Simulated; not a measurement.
# Field-gradient calculation of TlBr

TlBr (Pm-3m, 2 atoms in the cell), computed with DFT, r2SCAN, plane waves, PAW, no spin polarisation.

Figures and captions count atoms from 1; the log counts them from 0 in places.

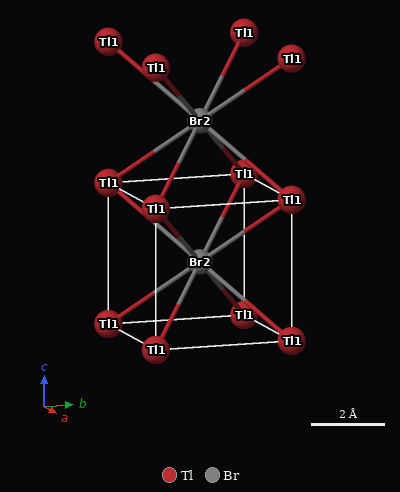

Fig. 1: The input geometry (ball-and-stick view of the cell of the calculation, repeated 1 × 1 × 2, seen slightly off an axis; atoms are numbered from 1 in the order of the input). Near neighbours in the crystal (not all of them lie inside the picture): Tl has 8 Br at 3.45 Å; Br has 8 Tl at 3.45 Å.

## Summary

| quantity | value |
| --- | --- |
| outcome | converged |
| space group (tolerance 0.01 Å) | Pm-3m (221) |
| electrons treated | 20 |
| free energy | −14253.3798 eV |
| Fermi energy | 6.056 eV |
| gap on the k-point mesh | 2.70 eV |
| pressure | 0.31 GPa |
| field gradient V_zz (10²¹ V/m²) | zero at all sites |
| largest force (length of the vector), held atoms and coordinates included | under 0.001 eV/Å |
| hardware | 1 thread of AMD EPYC (Zen 5), 64 GiB of memory available, shared host |
| wall time | 1.5 s |
| peak memory | 0.45 GiB |

## Remarks

Settings chosen away from the usual ones: hamiltonian.xc = "r2scan". Warnings of the run: the field gradients leave out spin–orbit coupling. Spin–orbit coupling is left out, which matters for Tl.

## The input
```yaml
crystal:
  lattice:
    - [3.98, 0.0, 0.0]
    - [0.0, 3.98, 0.0]
    - [0.0, 0.0, 3.98]
  atoms:
    - { symbol: Tl, position: [0.0, 0.0, 0.0] }
    - { symbol: Br, position: [0.5, 0.5, 0.5] }
kpoints:
  mp_grid: { grid: [7, 7, 7] }
scf:
  occupations: { method: fermi_dirac, width: 0.02 }
hamiltonian:
  xc: r2scan
  pseudopotentials: { kind: paw, frozen_core: stored }
output:
  forces: true
  stress: true
  populations: true
  efg: { quadrupole_moments_barn: { Br: 0.2579 } }
  write_density: true
  write_potential: true
  elf: true
  volumetric_format: npy
```

Launched with:
```bash
dft run input.yaml --threads 1 --pin off --max-ram 3072MiB --backend cpu --events-out ev --progress --plain --runs-dir out
```

## What the program printed
```
Tl: output.efg is read without spin–orbit coupling, which moves field gradients at and beside such atoms by some per cent and up to a factor of two; PAW files take it under magnetization.noncollinear and magnetization.spin_orbit
Engine: dft, x86_64-unknown-linux-gnu
Pseudopotentials: kind: paw
Pseudopotential: Tl, paw, valence charge 13, recommended cutoff 500 eV (meta_gga), Tl.paw
Pseudopotential: Br, paw, valence charge 7, recommended cutoff 500 eV (meta_gga), Br.paw
Functional definition: r2SCAN
  parameter k0 = 0.174
  parameter k1 = 0.065
  parameter a1 = 4.9479
  exchange = r2scan_x(k0 = k0, k1 = k1, a1 = a1)
  correlation = r2scan_c
Crystal: 2 atoms, lattice volume = 63.045 Å³
Basis set: ecut = 500 eV, 1575 PW (Γ), exchange–correlation on 120×120×120 points (64 copies of the dense FFT grid, shifted against one another)
Bands: 14, of which v1, the nominal top of the filled ones, is band 10 counted from 1 (9 counted from 0)
Symmetry: 48 space group operations
Space group: Pm-3m (ITA 221), of the structure as read, at distance tolerance 4.0e-5 Å
k-points: 20 of 343
Non-local potential: Tl, projectors of the file, l = 0: 2, l = 1: 2, l = 2: 2, l = 3: 1
Non-local potential: Br, projectors of the file, l = 0: 2, l = 1: 2, l = 2: 2
PAW form: soft (Blöchl's): semilocal exchange-correlation on the pseudo side does not see the compensation charge
PAW frozen core: Tl, as the file was generated: the input asks for it (`frozen_core: stored`)
PAW frozen core: Br, as the file was generated: the input asks for it (`frozen_core: stored`)
PAW one-centre angular grid: Tl, 590 points (default); XC on 160 Gauss nodes
PAW one-centre angular grid: Br, 302 points (default); XC on 160 Gauss nodes
Initial density: superposition of atomic densities (neutral atoms: chi_scale 0, normalization atom), corrected by the library's trained network
Initial wavefunctions: pseudopotential atomic-orbital guess
Functional: x = r2scan, c = r2scan; τ floored in thin density (d = 2e-4 eV/Å³)
SCF iter   1: F=—  HF=-14253.382600 eV  |F-HF|=—  |Δ(HF+E_count)|=         —  Δρ=4.90e-3  dr2=1.76e-2  dr2_τ=3.32e-3  ethr=1.77e-3  ⟨swp⟩=6.3  Hψ=1681  notcnv=0
preconditioner: auto → Resta (q_TF=auto, 2.253 Å⁻¹)  ε∞=3.3  [insulator: Δε(μ)=2.749 eV  Ē_g=13.826 eV  σ=0.020 eV  W_gap=1.00  n_scr=18 (ndim 8)  ℏωp=20.9 eV  f_vac=0.000  D(μ)=0.00/eV (n_scr^D=0)  ε∞_Penn≈3.3]
SCF iter   2: F=—  HF=-14253.380086 eV  |F-HF|=—  |Δ(HF+E_count)|=   2.51e-3  Δρ=1.65e-3  dr2=2.27e-3  dr2_τ=2.11e-4  ethr=8.81e-5  ⟨swp⟩=2.5  Hψ=694  notcnv=0
SCF iter   3: F=—  HF=-14253.379756 eV  |F-HF|=—  |Δ(HF+E_count)|=   3.29e-4  Δρ=3.78e-4  dr2=1.21e-4  dr2_τ=5.91e-6  ethr=1.13e-5  ⟨swp⟩=2.0  Hψ=540  notcnv=0
SCF iter   4: F=—  HF=-14253.379790 eV  |F-HF|=—  |Δ(HF+E_count)|=   3.37e-5  Δρ=1.06e-4  dr2=6.69e-6  dr2_τ=3.04e-7  ethr=6.06e-7  ⟨swp⟩=2.5  Hψ=480  notcnv=0
SCF iter   5: F=—  HF=-14253.379794 eV  |F-HF|=—  |Δ(HF+E_count)|=   3.79e-6  Δρ=1.43e-5  dr2=2.61e-7  dr2_τ=4.97e-8  ethr=3.35e-8  ⟨swp⟩=2.0  Hψ=480  notcnv=0
SCF iter   6: F=-14253.379794 eV  HF=-14253.379794 eV  |F-HF|=8.43e-9  |Δ(HF+E_count)|=   3.78e-8  Δρ=4.65e-6  dr2=1.15e-8  dr2_τ=1.03e-9  ethr=5.00e-10  ⟨swp⟩=10.1  Hψ=2293  notcnv=0
SCF 1 converged in 6 iterations: F = -14253.379794 eV  dr2 = 1.15e-8
  greatest PAW one-centre occupation: 0.965 electrons in one spin orbital (limit 2), on the Tl atom at site 0 (counted from 0), in its partial waves of l = 2
```

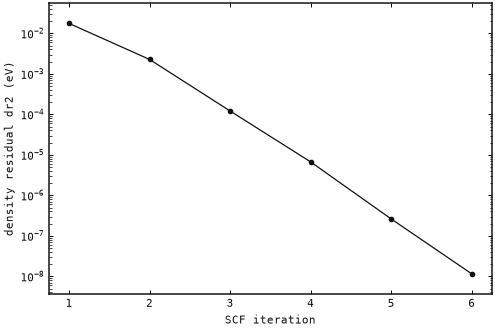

Fig. 2: Convergence of the self-consistent field: density residual dr2 against the SCF iteration. The residual falls at every step.

```
SCF converged after 6 iterations
Free energy (F): -14253.379794 eV
Harris-Foulkes:  -14253.379794 eV  (|F-HF|=8.43e-9)
Internal energy: -14253.379794 eV  (E = F + TS)
E sigma→0 (E₀):  -14253.379794 eV
Fermi energy:    6.055852 eV
--- Per-component energies (eV) ---
  E_band       = -52.236673
  E_kinetic    = 466.108778
  E_local      = -1224.676456  (includes V_loc(G=0)·N_el)
  E_nonlocal   = 388.851559
  E_hartree    = 428.813366
  E_xc         = -470.345325
  E_vxc        = -272.099610  (∫ρ·V_xc dr)
  E_paw        = -12459.181102  (= ΣΔE_a)
  E_vpaw       = -285.854276  (= ΣTr[D̂ρ^β])
  E_aug_tail   = 0.000016  (compensation charges beyond the density's cutoff)
  E_vtau       = 17.807898  (kinetic-family band-sum trace: ∫τ·v_τ [+ j·A + Jᵃ·Aᵃ] dr)
  E_ewald      = -1382.950630
  E_smearing   = -0.000000  (= −TS)
  E_closure    = -0.000000  (closes the sum)
  Σ components = -14253.379794   (vs F -14253.379794, Δ=0.00e0)
--- Forces (eV/Å), atoms counted from 1 ---
  atom   1  Tl    -0.00000000     0.00000000     0.00000000
  atom   2  Br     0.00000000     0.00000000    -0.00000000
  max |Σ_I F_I| component: 8.81e-30 eV/Å
--- Stress (GPa, compression-positive) ---
        0.308422       0.000000       0.000000
        0.000000       0.308422       0.000000
        0.000000       0.000000       0.308422
  P = ⅓ Tr σ = 0.3084 GPa (3.084 kbar)
--- PAW observables at the nuclei: V_zz in 10²¹ V/m², potentials from the cell's mean, atoms counted from 1 ---
  atom   1  Tl V_zz =    +0.000000   η = 0.0000   by run symmetry: forbidden
            electrostatic potential = -17130.716300 V   contact ρ = none
  atom   2  Br V_zz =    -0.000000   η = 0.0000   by run symmetry: forbidden   C_q = -0.0000 MHz
            electrostatic potential = -4909.869488 V   contact ρ = none
--- Band table (eV; the first three rows and the last of 20) ---
  k-point 0: bands = ["-9.3835", "-5.6027", "-5.6027", "-5.4200", "-5.4200", "-5.4200", "0.2641", "3.4872", "3.4872", "3.4872", "12.3970", "12.3970", "12.5807", "12.5807"]
  k-point 1: bands = ["-9.3402", "-5.6008", "-5.5776", "-5.4315", "-5.4315", "-5.4190", "0.0634", "3.5723", "3.5723", "3.6301", "10.8464", "12.2904", "12.2904", "12.5275"]
  k-point 2: bands = ["-9.2391", "-5.5966", "-5.5227", "-5.4569", "-5.4569", "-5.4167", "-0.3656", "3.7754", "3.7754", "4.0759", "8.8935", "11.6513", "11.6513", "12.8934"]
  k-point 19: bands = ["-8.8573", "-5.5454", "-5.5454", "-5.5240", "-5.3832", "-5.3832", "1.8272", "2.8205", "2.8318", "2.8318", "7.6044", "7.6044", "8.1182", "17.5623"]
--- Löwdin populations: 2 sites ---
  site symbol       q [e]
     0     Tl     12.7466
     1     Br      7.2265
  spilling = 0.001349 (of n_electrons = 20.000000)
```

## File populations.tsv
```
# site	symbol	l	j	q
# orbitals = lowdin
# n_electrons = 20.000000
# spilling = 0.001349
0	Tl	0_6S	-	1.899340
0	Tl	1_6P	-	0.852887
0	Tl	2_5D	-	9.994323
1	Br	0_4S	-	1.850029
1	Br	1_4P	-	5.376446
```

## File rho_z.tsv
```
# z_ang	rho[e/angstrom^3]
# format = dft-planar-average/11
# lattice	3.980000000	0.000000000	0.000000000
# lattice	0.000000000	3.980000000	0.000000000
# lattice	0.000000000	0.000000000	3.980000000
# sites	2
# site	81	0.000000000	0.000000000	0.000000000
# site	35	1.990000000	1.990000000	1.990000000
0.000000	6.596169e-1
0.132667	6.300809e-1
0.265333	5.529781e-1
0.398000	4.530521e-1
0.530667	3.530369e-1
0.663333	2.689986e-1
0.796000	2.107672e-1
0.928667	1.810417e-1
1.061333	1.769510e-1
1.194000	1.929345e-1
1.326667	2.200803e-1
1.459333	2.467853e-1
1.592000	2.641704e-1
1.724667	2.708377e-1
1.857333	2.714684e-1
1.990000	2.710598e-1
2.122667	2.714684e-1
2.255333	2.708377e-1
2.388000	2.641704e-1
2.520667	2.467853e-1
2.653333	2.200803e-1
2.786000	1.929345e-1
2.918667	1.769510e-1
3.051333	1.810417e-1
3.184000	2.107672e-1
3.316667	2.689986e-1
3.449333	3.530369e-1
3.582000	4.530521e-1
3.714667	5.529781e-1
3.847333	6.300809e-1
```

## File v_z.tsv
```
# z_ang	v_es[eV]	v_tot[eV]
# format = dft-planar-average/11
# xc	r2scan
# density_cutoff_ev	2000
# datasets	Tl=:simpson_from_first_knot:soft	Br=:simpson_from_first_knot:soft
# lattice	3.980000000	0.000000000	0.000000000
# lattice	0.000000000	3.980000000	0.000000000
# lattice	0.000000000	0.000000000	3.980000000
# sites	2
# site	81	0.000000000	0.000000000	0.000000000
# site	35	1.990000000	1.990000000	1.990000000
0.000000	-2.527783e-1	-1.087791e1
0.132667	-9.940194e-2	-1.076496e1
0.265333	3.786876e-1	-9.950911e0
0.398000	1.218845e0	-8.632428e0
0.530667	2.425065e0	-7.046891e0
0.663333	3.910003e0	-5.232233e0
0.796000	5.410624e0	-3.481117e0
0.928667	6.550698e0	-2.168489e0
1.061333	7.036525e0	-1.668954e0
1.194000	6.690840e0	-2.126550e0
1.326667	5.545894e0	-3.473909e0
1.459333	3.947344e0	-5.350326e0
1.592000	2.366942e0	-7.362100e0
1.724667	1.122408e0	-9.176838e0
1.857333	3.487961e-1	-1.039575e1
1.990000	8.728907e-2	-1.073705e1
2.122667	3.487961e-1	-1.039575e1
2.255333	1.122408e0	-9.176838e0
2.388000	2.366942e0	-7.362100e0
2.520667	3.947344e0	-5.350326e0
2.653333	5.545894e0	-3.473909e0
2.786000	6.690840e0	-2.126550e0
2.918667	7.036525e0	-1.668954e0
3.051333	6.550698e0	-2.168489e0
3.184000	5.410624e0	-3.481117e0
3.316667	3.910003e0	-5.232233e0
3.449333	2.425065e0	-7.046891e0
3.582000	1.218845e0	-8.632428e0
3.714667	3.786876e-1	-9.950911e0
3.847333	-9.940194e-2	-1.076496e1
```

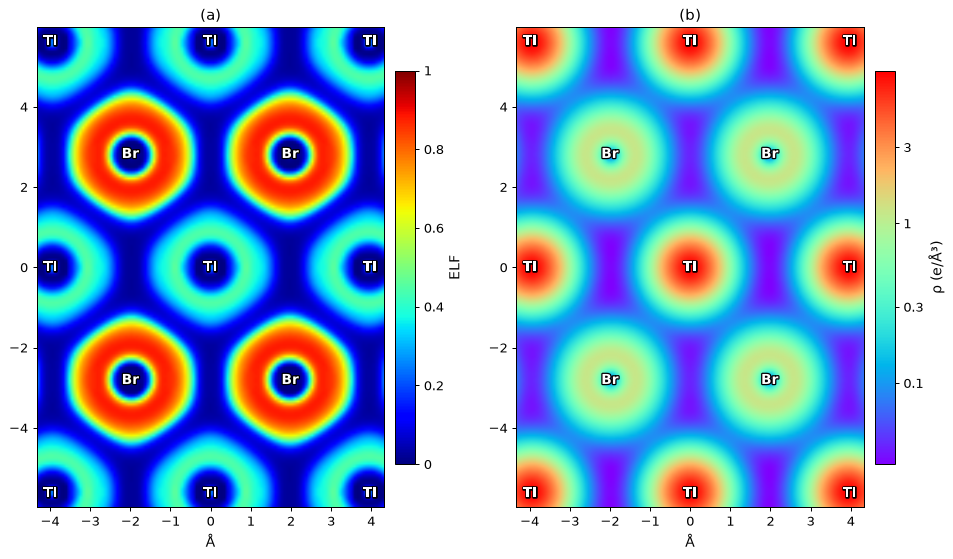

Fig. 3: (a) electron localisation function; (b) valence electron density on the (011̄) plane of the conventional cell. The section cuts through Tl and Br sites. Away from the nuclei the density in this plane falls to 0.03 e/Å³ at its lowest. The fields are those of the smooth PAW valence density.
